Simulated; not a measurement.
# From density of states to photoemission: InPd

InPd (space group Pm3̄m, No. 221), a = 3.272 Å. A PBEsol calculation by the program (a plane-wave cutoff of 420 eV and 12 × 12 × 12 k-points); the density of states was taken on 20 × 20 × 20 k-points. Each shell's density of states is weighted with its atomic cross section and broadened (Gaussian of 0.1 eV, Lorentzian of 0.2 eV growing by 0.03 eV per eV of depth).

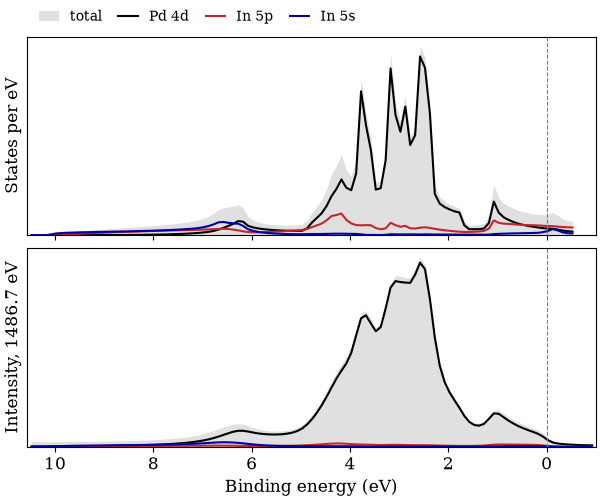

Of the filled states in the plot 72 % are Pd 4d, but they give 92 % of the intensity that these states yield at 1486.7 eV, since their cross section per electron is the larger one. In the plot the spectrum peaks at 1.1 eV (Pd 4d, 91 %), 2.6 eV (Pd 4d, 97 %), 3.7 eV (Pd 4d, 96 %) and 6.3 eV (Pd 4d, 70 %). Another strong line lies outside the plot: In 4d at 14.6 eV. Measured levels of such inner shells lie deeper. Spin–orbit coupling, left out here, splits the In 4d line.

The levels are Kohn–Sham ones, so measured peaks can lie elsewhere, and satellites and background are missing. Spin–orbit coupling is left out; with In it would split and shift some states.

Run time: 3.5 s on 4 threads of AMD EPYC 9B14 (Zen 4), shared host (SCF, bands and DOS, PBEsol, InPd, 2 atoms, k-mesh 12×12×12, cutoff 420 eV, dense mesh 20×20×20).
